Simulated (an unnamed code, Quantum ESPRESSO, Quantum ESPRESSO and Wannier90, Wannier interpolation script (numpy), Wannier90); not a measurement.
# IrPt: intrinsic spin Hall effect

How well does IrPt turn a charge current into a spin current?

Program: Quantum ESPRESSO and Wannier90. Level of theory: PBE, plane waves, spinors with spin–orbit coupling; Wannier interpolation. Results are calculated unless marked as measured.

## (1) The structure

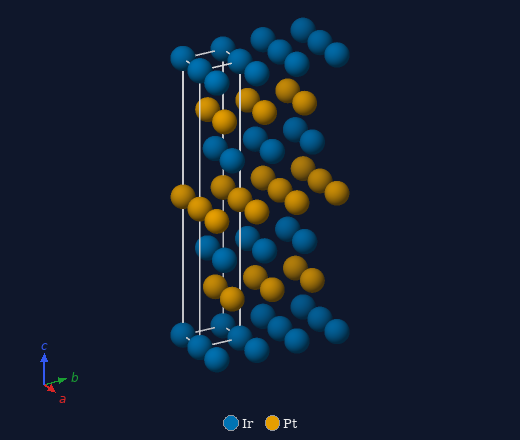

Start, viewed slightly off an axis; iridium blue, platinum orange. 2×3×1 cells are drawn. This picture shows the conventional cell, with its axes. Some periodic images of atoms are drawn too.

As a file:

```cif
data_structure
_symmetry_space_group_name_H-M 'R-3m:H'
_symmetry_Int_Tables_number 166
_cell_length_a 2.7848
_cell_length_b 2.7848
_cell_length_c 13.4991
_cell_angle_alpha 90.000
_cell_angle_beta 90.000
_cell_angle_gamma 120.000
_cell_volume 90.66
loop_
_atom_site_label
_atom_site_type_symbol
_atom_site_symmetry_multiplicity
_atom_site_Wyckoff_symbol
_atom_site_fract_x
_atom_site_fract_y
_atom_site_fract_z
_atom_site_occupancy
Ir1 Ir 3 a 0.00000 0.00000 0.00000 1
Pt1 Pt 3 b 0.66667 0.33333 0.83333 1
```

The cell is taken from the Materials Project. The cell comes from a database of computed structures and need not be a phase that has been made.

## (2) SCF on spinors

Without spin–orbit coupling the spin Hall conductivity of a non-magnetic crystal vanishes, so the run uses two-component states. It also sets the energy scale for the windows of the Wannier step.

scf.in reads:

```
&control
  calculation = 'scf', prefix = 'w', outdir = './tmp', pseudo_dir = './pseudo'
/
&system
  ibrav = 0, nat = 2, ntyp = 2
  ecutwfc = 71
  occupations = 'smearing', smearing = 'fd', degauss = 0.003675
  nbnd = 55
  noncolin = .true., lspinorb = .true.
/
&electrons
  conv_thr = 1e-09, mixing_beta = 0.4, mixing_mode = 'plain', electron_maxstep = 100
/
CELL_PARAMETERS angstrom
 1.39242490 0.80391689 4.49969692
 -1.39242490 0.80391689 4.49969692
 0.00000000 -1.60783378 4.49969692
ATOMIC_SPECIES
 Ir 1.0 Ir.upf
 Pt 1.0 Pt.upf
ATOMIC_POSITIONS crystal
 Ir 0.00000000 0.00000000 0.00000000
 Pt 0.50000000 0.50000000 0.50000000
K_POINTS automatic
 9 9 9 0 0 0
```

Run with:

```bash
$ OMP_NUM_THREADS=1 mpirun -n 2 pw.x -nk 2 -in scf.in > scf.out
```

The program printed:

```text
[excerpt: banner, timings and solver notes left out]
Program PWSCF v.7.5 starts
     bravais-lattice index     =            0
     lattice parameter (alat)  =       9.0297  a.u.
     unit-cell volume          =     203.9455 (a.u.)^3
     number of atoms/cell      =            2
     number of atomic types    =            2
     number of electrons       =        35.00
     number of Kohn-Sham states=           55
     kinetic-energy cutoff     =      71.0000  Ry
     charge density cutoff     =     284.0000  Ry
     scf convergence threshold =      1.0E-09
     mixing beta               =       0.4000
     number of iterations used =            8  plain     mixing
     Exchange-correlation= PBE
                           (   1   4   3   4   0   0   0)
     Non magnetic calculation with spin-orbit
     celldm(1)=   9.029728  celldm(2)=   0.000000  celldm(3)=   0.000000
     celldm(4)=   0.000000  celldm(5)=   0.000000  celldm(6)=   0.000000
     crystal axes: (cart. coord. in units of alat)
               a(1) = (   0.291404   0.168242   0.941689 )
               a(2) = (  -0.291404   0.168242   0.941689 )
               a(3) = (   0.000000  -0.336485   0.941689 )
     reciprocal axes: (cart. coord. in units 2 pi/alat)
               b(1) = (  1.715829  0.990634  0.353974 )
               b(2) = ( -1.715829  0.990634  0.353974 )
               b(3) = (  0.000000 -1.981269  0.353974 )
     PseudoPot. # 1 for Ir read from file:
     ./pseudo/Ir.upf
     Pseudo is Norm-conserving + core correction, Zval = 17.0
     Generated using ONCVPSP code by D. R. Hamann
     PseudoPot. # 2 for Pt read from file:
     ./pseudo/Pt.upf
     Pseudo is Norm-conserving + core correction, Zval = 18.0
     Generated using ONCVPSP code by D. R. Hamann
     atomic species   valence    mass     pseudopotential
     Ir               17.00     1.00000     Ir( 1.00)
     Pt               18.00     1.00000     Pt( 1.00)
     12 Sym. Ops., with inversion, found
   Cartesian axes
     site n.     atom                  positions (alat units)
         1        Ir     tau(   1) = (   0.0000000   0.0000000   0.0000000  )
         2        Pt     tau(   2) = (   0.0000000   0.0000000   1.4125334  )
     number of k points=    85  Fermi-Dirac smearing, width (Ry)=  0.0037
                       cart. coord. in units 2pi/alat
        k(    1) = (   0.0000000   0.0000000   0.0000000), wk =   0.0013717
        k(    2) = (   0.0000000  -0.2201410   0.0393304), wk =   0.0082305
[... cut ...]
   -25.2606 -25.2606 -25.0835 -25.0835 -21.8435 -21.8435 -21.7053 -21.7053
    16.6077  16.6077  16.7502  16.7502  18.1492  18.1492  18.9324  18.9324
    19.7575  19.7575  20.3034  20.3034  21.0541  21.0541  21.5084  21.5084
    22.2511  22.2511  22.8605  22.8605  23.8524  23.8524  24.4672  24.4672
    36.2447  36.2447  37.3963  37.3963  39.5640  39.5640  39.9600  39.9600
    41.0348  41.0348  41.8025  41.8025  43.2697  43.2697  44.1038
          k =-0.0000 0.0000 0.4720 (  2038 PWs)   bands (ev):
   -74.9153 -74.9153 -68.5574 -68.5574 -40.1337 -40.1337 -35.3093 -35.3093
   -25.2271 -25.2271 -24.9746 -24.9746 -21.7913 -21.7913 -21.5803 -21.5803
    15.1385  15.1385  15.7864  15.7864  19.2090  19.2090  19.4345  19.4345
    19.8936  19.8936  20.2626  20.2626  20.6150  20.6150  21.2379  21.2379
    21.8343  21.8343  22.3494  22.3494  22.8913  22.8913  23.4339  23.4339
    36.1329  36.1329  37.8821  37.8821  39.4358  39.4358  40.0862  40.0862
    44.9206  44.9206  45.2201  45.2201  45.7720  45.7721  46.5893
          k =-0.0000 1.7611 0.1573 (  2050 PWs)   bands (ev):
   -74.9129 -74.9129 -68.5538 -68.5538 -40.1414 -40.1414 -35.3200 -35.3200
   -25.2342 -25.2342 -25.0080 -25.0080 -21.8006 -21.8006 -21.6222 -21.6222
    15.7405  15.7405  16.0221  16.0221  18.8698  18.8698  19.1455  19.1455
    19.7625  19.7625  20.3180  20.3180  20.7832  20.7832  21.4328  21.4328
    21.7290  21.7290  22.1684  22.1684  23.3107  23.3107  23.7813  23.7813
    36.9384  36.9384  37.6993  37.6993  40.0074  40.0074  40.5394  40.5394
    42.7246  42.7246  42.9588  42.9588  44.4528  44.4529  44.7664
     the Fermi energy is    23.8005 ev
!    total energy              =    -492.33328501 Ry
     estimated scf accuracy    <          4.2E-11 Ry
     smearing contrib. (-TS)   =      -0.00189901 Ry
     internal energy E=F+TS    =    -492.33138600 Ry
     The total energy is F=E-TS. E is the sum of the following terms:
     one-electron contribution =     -91.19107182 Ry
     hartree contribution      =      69.13170749 Ry
     xc contribution           =     -91.49614530 Ry
     ewald contribution        =    -378.77587637 Ry
     convergence has been achieved in  12 iterations
     XML data file, charge density, pseudopotentials, collected wavefunctions
     Called by init_run:
     Called by electrons:
     Called by c_bands:
     Called by *egterg:
     Called by h_psi:
                                        0.00s GPU  (    1751 calls)
     General routines
     Parallel routines
=------------------------------------------------------------------------------=
   JOB DONE.
=------------------------------------------------------------------------------=
=------------------------------------------------------------------------------=
   JOB DONE.
=------------------------------------------------------------------------------=
```

Elapsed: 16 min, on 2 MPI ranks of Arm Neoverse N1, shared host; 31 min of CPU time.

Numbers from this step:

- Fermi energy: 23.80 eV

The run, held to time reversal, converged; its Fermi energy lies at 23.80 eV on this program's zero.

## (3) Reference path

A path that lies mostly off the mesh serves as the test of the interpolation.

bands.in reads:

```
&control
  calculation = 'bands', prefix = 'w', outdir = './tmp', pseudo_dir = './pseudo', verbosity = 'low'
/
&system
  ibrav = 0, nat = 2, ntyp = 2
  ecutwfc = 71
  occupations = 'smearing', smearing = 'fd', degauss = 0.003675
  nbnd = 55
  noncolin = .true., lspinorb = .true.
/
&electrons
  conv_thr = 1e-09, mixing_beta = 0.4, mixing_mode = 'plain', electron_maxstep = 100, diago_full_acc = .true.
/
CELL_PARAMETERS angstrom
 1.39242490 0.80391689 4.49969692
 -1.39242490 0.80391689 4.49969692
 0.00000000 -1.60783378 4.49969692
ATOMIC_SPECIES
 Ir 1.0 Ir.upf
 Pt 1.0 Pt.upf
ATOMIC_POSITIONS crystal
 Ir 0.00000000 0.00000000 0.00000000
 Pt 0.50000000 0.50000000 0.50000000
K_POINTS crystal_b
6
 0.00000000 0.00000000 0.00000000 10
 0.50000000 0.50000000 0.50000000 10
 0.81205368 0.18794632 0.50000000 10
 0.50000000 -0.18794632 0.18794632 10
 0.50000000 -0.00000000 -0.00000000 10
 0.00000000 0.00000000 0.00000000 10
```

Run with:

```bash
$ OMP_NUM_THREADS=1 mpirun -n 2 pw.x -nk 2 -in bands.in > bands.out
```

The program printed:

```text
[excerpt: banner, timings and solver notes left out]
[banner, memory and clock lines left out]
     bravais-lattice index     =            0
     lattice parameter (alat)  =       9.0297  a.u.
     unit-cell volume          =     203.9455 (a.u.)^3
     number of atoms/cell      =            2
     number of atomic types    =            2
     number of electrons       =        35.00
     number of Kohn-Sham states=           55
     kinetic-energy cutoff     =      71.0000  Ry
     charge density cutoff     =     284.0000  Ry
     Exchange-correlation= PBE
[...]
-74.9155 -74.9155 -68.5572 -68.5572 -40.1348 -40.1348 -35.3088 -35.3088
   -25.2409 -25.2409 -24.9757 -24.9757 -21.7672 -21.7672 -21.5791 -21.5791
    13.3739  13.3739  16.3037  16.3037  19.1948  19.1948  19.6241  19.6241
    19.8448  19.8448  20.2762  20.2762  20.5917  20.5917  22.4366  22.4366
    22.5368  22.5368  23.1021  23.1021  23.9945  23.9945  24.5917  24.5917
    30.1705  30.1705  37.3645  37.3645  37.8992  37.8992  41.5418  41.5418
    42.4192  42.4192  42.7755  42.7755  43.0620  43.0620  43.2304
     XML data file, pseudopotentials, collected wavefunctions
                                        0.00s GPU  (    1216 calls)
                                        0.00s GPU  (    1216 calls)
```

The job ended after 8.2 min (2 MPI ranks; 16 min of CPU time).

## (4) Non-self-consistent run

This interface needs every point of a uniform mesh, without symmetry, and many empty states for the outer window.

nscf.in reads:

```
&control
  calculation = 'nscf', prefix = 'w', outdir = './tmp', pseudo_dir = './pseudo', verbosity = 'low'
/
&system
  ibrav = 0, nat = 2, ntyp = 2
  ecutwfc = 71
  occupations = 'smearing', smearing = 'fd', degauss = 0.003675
  nbnd = 90
  noncolin = .true., lspinorb = .true.
  nosym = .true., noinv = .true.
/
&electrons
  conv_thr = 1e-09, mixing_beta = 0.4, mixing_mode = 'plain', electron_maxstep = 100, diago_full_acc = .true.
/
CELL_PARAMETERS angstrom
 1.39242490 0.80391689 4.49969692
 -1.39242490 0.80391689 4.49969692
 0.00000000 -1.60783378 4.49969692
ATOMIC_SPECIES
 Ir 1.0 Ir.upf
 Pt 1.0 Pt.upf
ATOMIC_POSITIONS crystal
 Ir 0.00000000 0.00000000 0.00000000
 Pt 0.50000000 0.50000000 0.50000000
K_POINTS crystal
216
 0.0000000000 0.0000000000 0.0000000000 0.00462963
 0.0000000000 0.0000000000 0.1666666667 0.00462963
 0.0000000000 0.0000000000 0.3333333333 0.00462963
 ... (the rest of the uniform mesh)
```

Run with:

```bash
$ OMP_NUM_THREADS=1 mpirun -n 2 pw.x -nk 2 -in nscf.in > nscf.out
```

The program printed:

```text
[excerpt: banner, timings and solver notes left out]
[banner, memory and clock lines left out]
     bravais-lattice index     =            0
     lattice parameter (alat)  =       9.0297  a.u.
     unit-cell volume          =     203.9455 (a.u.)^3
     number of atoms/cell      =            2
     number of atomic types    =            2
     number of electrons       =        35.00
     number of Kohn-Sham states=           90
     kinetic-energy cutoff     =      71.0000  Ry
     charge density cutoff     =     284.0000  Ry
[...]
Dense  grid:    16467 G-vectors     FFT dimensions: (  50,  50,  50)
     The potential is recalculated from file :
     ./tmp/w.save/charge-density
     Starting wfcs are   40 randomized atomic wfcs +   50 random wfcs
     Band Structure Calculation
     End of band structure calculation
     Number of k-points >= 100: set verbosity='high' to print the bands.
     the Fermi energy is    23.8139 ev
     (compare with:    23.8005 eV, computed in scf)
     XML data file, pseudopotentials, collected wavefunctions
                                        0.00s GPU  (    5645 calls)
                                        0.00s GPU  (    5645 calls)
```

Elapsed: 64 min, on 2 MPI ranks; 2.1 h of CPU time.

## (5) The interface to Wannier90

Overlaps between neighbouring points give spreads and the position operator; the spin matrices serve the spin current.

pw2wan.in reads:

```
&inputpp
  outdir = './tmp', prefix = 'w', seedname = 'w'
  write_mmn = .true., write_amn = .true., write_spn = .true., spn_formatted = .true.
/
```

Run with:

```bash
$ OMP_NUM_THREADS=1 mpirun -n 2 pw2wannier90.x -in pw2wan.in > pw2wannier90.out
```

The program printed:

```text
[excerpt: banner, timings and solver notes left out]
[banner, memory and clock lines left out]
     Reading nscf_save data
     ./tmp/w.save/
     IMPORTANT: XC functional enforced from input :
     Exchange-correlation= PBE
                           (   1   4   3   4   0   0   0)
     Any further DFT definition will be discarded
     Please, verify this is what you really want
     Reading collected, re-writing distributed wavefunctions
      Spin CASE ( non-collinear )
  Wannier mode is: standalone
  -----------------
  *** Reading nnkp
  -----------------
[...]
0.000000    0.000000    0.000000  1  1  1    1.000000
[... cut ...]
  *** Compute  A projections
  Number of local k points =      216
  AMN calculated
  ---------------
  *** Compute  M
  ---------------
  Number of local k points =      216
  MMN calculated
  ------------------
  *** Compute  Spin
  ------------------
  Number of local k points =      216
  SPIN calculated
  *** Orbital terms are not computed
  *** SHC terms are not computed
  ----------------
  *** Write bands
  ----------------
  *** Plot info is not printed
  *** Parity info is not printed
  ------------
  *** Stop pp
  ------------
     Internal routines:
     Internal routines:
```

Elapsed: 5.3 min, on 2 MPI ranks.

## (6) Wannier90

The subspace is chosen for smoothness across the zone with the frozen states kept; with no localisation steps the functions are the projections of the trial orbitals on that subspace.

w.win reads:

```
num_wann = 36
num_bands = 74
exclude_bands = 1-16
dis_win_max = 65.35
dis_froz_max = 26.8
dis_num_iter = 100
dis_conv_tol = 1e-7
dis_mix_ratio = 0.8
num_iter = 0
conv_tol = 1e-6
conv_window = 4
num_print_cycles = 50
guiding_centres = true
spinors = true
spn_formatted = true
write_u_matrices = true
begin projections
f=0.000000,0.000000,0.000000:s;p;d
f=0.500000,0.500000,0.500000:s;p;d
end projections
begin unit_cell_cart
ang
 1.39242490 0.80391689 4.49969692
 -1.39242490 0.80391689 4.49969692
 0.00000000 -1.60783378 4.49969692
end unit_cell_cart
begin atoms_frac
Ir 0.00000000 0.00000000 0.00000000
Pt 0.50000000 0.50000000 0.50000000
end atoms_frac
mp_grid = 6 6 6
begin kpoints
 0.0000000000 0.0000000000 0.0000000000
 0.0000000000 0.0000000000 0.1666666667
 0.0000000000 0.0000000000 0.3333333333
 ... (the rest of the uniform mesh)
end kpoints
```

Run with:

```bash
$ OMP_NUM_THREADS=1 mpirun -n 2 wannier90.x w > wannier90.out
```

The program printed:

```text
[excerpt: banners, tables of k-points and intermediate centres left out]
                                    SYSTEM
                                    ------
                              Lattice Vectors (Ang)
                    a_1     1.392425   0.803917   4.499697
                    a_2    -1.392425   0.803917   4.499697
                    a_3     0.000000  -1.607834   4.499697
                   Unit Cell Volume:      30.22160  (Ang^3)
                        Reciprocal-Space Vectors (Ang^-1)
                    b_1     2.256203   1.302619   0.465452
                    b_2    -2.256203   1.302619   0.465452
                    b_3     0.000000  -2.605238   0.465452
 *----------------------------------------------------------------------------*
 |   Site       Fractional Coordinate          Cartesian Coordinate (Ang)     |
 +----------------------------------------------------------------------------+
 | ir   1   0.00000   0.00000   0.00000   |    0.00000   0.00000   0.00000    |
 | pt   1   0.50000   0.50000   0.50000   |    0.00000   0.00000   6.74955    |
 *----------------------------------------------------------------------------*
                                ------------
                                K-POINT GRID
[... cut ...]
  WF centre and spread   18  ( -0.000000,  0.000000,  0.000000 )     0.86934165
  WF centre and spread   19  (  0.000000, -0.000000,  6.749545 )     1.91344359
  WF centre and spread   20  ( -0.000000, -0.000000,  6.749545 )     1.91344359
  WF centre and spread   21  ( -0.000000,  0.000000,  6.749545 )     2.18683986
  WF centre and spread   22  ( -0.000000, -0.000000,  6.749545 )     2.18683986
  WF centre and spread   23  (  0.000000, -0.000000,  6.749545 )     2.08396169
  WF centre and spread   24  (  0.000000,  0.000000,  6.749545 )     2.08396169
  WF centre and spread   25  (  0.000000,  0.000000,  6.749545 )     2.08396575
  WF centre and spread   26  (  0.000000, -0.000000,  6.749545 )     2.08396575
  WF centre and spread   27  (  0.000000,  0.000000,  6.749545 )     0.82512032
  WF centre and spread   28  ( -0.000000, -0.000000,  6.749545 )     0.82512032
  WF centre and spread   29  (  0.000000, -0.000000,  6.749545 )     0.83435322
  WF centre and spread   30  ( -0.000000, -0.000000,  6.749545 )     0.83435322
  WF centre and spread   31  ( -0.000000, -0.000000,  6.749545 )     0.83435324
  WF centre and spread   32  (  0.000000, -0.000000,  6.749545 )     0.83435324
  WF centre and spread   33  (  0.000000, -0.000000,  6.749545 )     0.82168625
  WF centre and spread   34  ( -0.000000,  0.000000,  6.749545 )     0.82168625
  WF centre and spread   35  (  0.000000,  0.000000,  6.749545 )     0.82168625
  WF centre and spread   36  ( -0.000000, -0.000000,  6.749545 )     0.82168625
  Sum of centres and spreads (  0.000000,  0.000000,121.491817 )    50.84382201
         Spreads (Ang^2)       Omega I      =    29.574723588
        ================       Omega D      =     0.001541390
                               Omega OD     =    21.267556705
    Final Spread (Ang^2)       Omega Total  =    50.843821683
 Writing checkpoint file w.chk... done
 *---------------------------------------------------------------------------*
 |                               PLOTTING                                    |
 *---------------------------------------------------------------------------*
 *===========================================================================*
 *===========================================================================*
 All done: wannier90 exiting
```

Wannier90's subspace iteration was stopped at its cap, which is common practice; the check of the interpolation is the first test of the model.

Numbers from this step:

* gauge-invariant spread: 29.57 Å²
* diagonal spread: 0.001541 Å²
* off-diagonal spread: 21.27 Å²
* total spread: 50.84 Å²

[end of part 1 of 3]

[Logs and program files are shortened in this print: banners, set-up blocks, solver, clock and traceback lines can be left out without a mark of their own.]

[Logs are printed without paths, hosts, clocks, repeated set-up lines and the standing remarks that a program may print on its own settings, such as how far it seeks lower states.]

[Hosts, paths, dates, database ids (printed as entryN), source tags and the programs' standing remarks are cut or masked in the printed files.]

[Where a cell is said to come from a database of computed structures, the database is the Materials Project.]

[Lattice constants of own cells that a recipe calls measured were typed without a cited source.]
